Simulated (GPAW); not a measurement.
System: Pt, space group Im-3m (No. 229).

Input file:
```
from ase import Atoms
from ase.eos import EquationOfState
from ase.io import Trajectory
from ase.units import GPa
from gpaw import GPAW, PW, setup_paths

setup_paths.insert(0, '.')

atoms = Atoms(['Pt'],
              cell=[[-1.58422, 1.58422, 1.58422],
                    [1.58422, -1.58422, 1.58422],
                    [1.58422, 1.58422, -1.58422]],
              scaled_positions=[[0.0, 0.0, 0.0]],
              pbc=True)

traj = Trajectory('eos.traj', 'w')
volumes, energies = [], []
for x in [0.94, 0.96, 0.98, 1.0, 1.02, 1.04, 1.06]:
    a = atoms.copy()
    a.set_cell(atoms.cell * x**(1 / 3), scale_atoms=True)
    calc = GPAW(mode=PW(600),
                xc='PBEsol',
                kpts={'size': (12, 12, 12), 'gamma': True},
                occupations={'name': 'fermi-dirac', 'width': 0.05},
                nbands=17,
                convergence={'density': 1e-05, 'energy': 1e-05},
                maxiter=150,
                txt=f'eos-{x:.2f}.txt')
    a.calc = calc
    energies.append(a.get_potential_energy(force_consistent=True))
    volumes.append(a.get_volume())
    p = -a.get_stress()[:3].mean() / GPa
    calc.write(f'eos-{x:.2f}.gpw')
    traj.write(a)
    print(f'{x:.2f} {volumes[-1]:10.4f} A^3 {energies[-1]:14.6f} eV {p:9.3f} GPa', flush=True)

v0, e0, B = EquationOfState(volumes, energies, eos='birchmurnaghan').fit()
print(f'V0 = {v0:.4f} A^3, E0 = {e0:.6f} eV, B0 = {B / GPa:.2f} GPa')
```

Launched with:
```bash
gpaw-setup -f PBEsol Pt
OMP_NUM_THREADS=1 python run.py
```

How it was computed, with GPAW 26.7.0: PAW DFT in plane waves, on a grid or in atomic orbitals, no spin polarisation; energies at scaled volumes of the given cell, shape and fractions fixed, counted from the fit's minimum, third-order Birch-Murnaghan fit. Level: PBEsol.

k mesh 12×12×12; occupations Fermi–Dirac; smearing width 0.05 eV; potentials PAW data sets made by gpaw setup for the functional; wave cutoff 600 eV; program settings basis pw.

Predict the energy and pressure against volume. The volume takes the values 14.95, 15.27, 15.59, 15.90, 16.22, 16.54, 16.86 Å³/atom.

A third-order Birch–Murnaghan fit gives V0 = 15.17 Å³/atom, B0 = 274 GPa and B′ = 5.4. The energy is 3 meV/atom at volume 14.95 Å³/atom and 129 meV/atom at 16.86 Å³/atom; the lowest computed point is at volume 15.27 Å³/atom (1 meV/atom). The pressure falls from 4.09 GPa at volume 14.95 Å³/atom to −21.82 GPa at 16.86 Å³/atom, and changes sign near 15.17 Å³/atom.

```json
{"volume (Å³/atom)": "14.95", "energy (meV/atom)": "3", "pressure (GPa)": "4.09"}
{"volume (Å³/atom)": "15.27", "energy (meV/atom)": "1", "pressure (GPa)": "-1.80"}
{"volume (Å³/atom)": "15.59", "energy (meV/atom)": "9", "pressure (GPa)": "-6.96"}
{"volume (Å³/atom)": "15.90", "energy (meV/atom)": "28", "pressure (GPa)": "-11.47"}
{"volume (Å³/atom)": "16.22", "energy (meV/atom)": "54", "pressure (GPa)": "-15.41"}
{"volume (Å³/atom)": "16.54", "energy (meV/atom)": "88", "pressure (GPa)": "-18.84"}
{"volume (Å³/atom)": "16.86", "energy (meV/atom)": "129", "pressure (GPa)": "-21.82"}
```

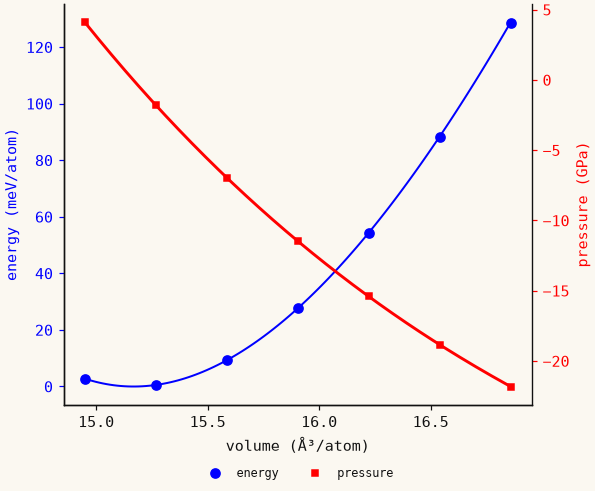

Note: spin-orbit coupling left out, heavy elements.

The PBEsol equation of state behind this took 84 s (wall time) on one thread of Arm Neoverse V1. The host was shared, so the time is rough.
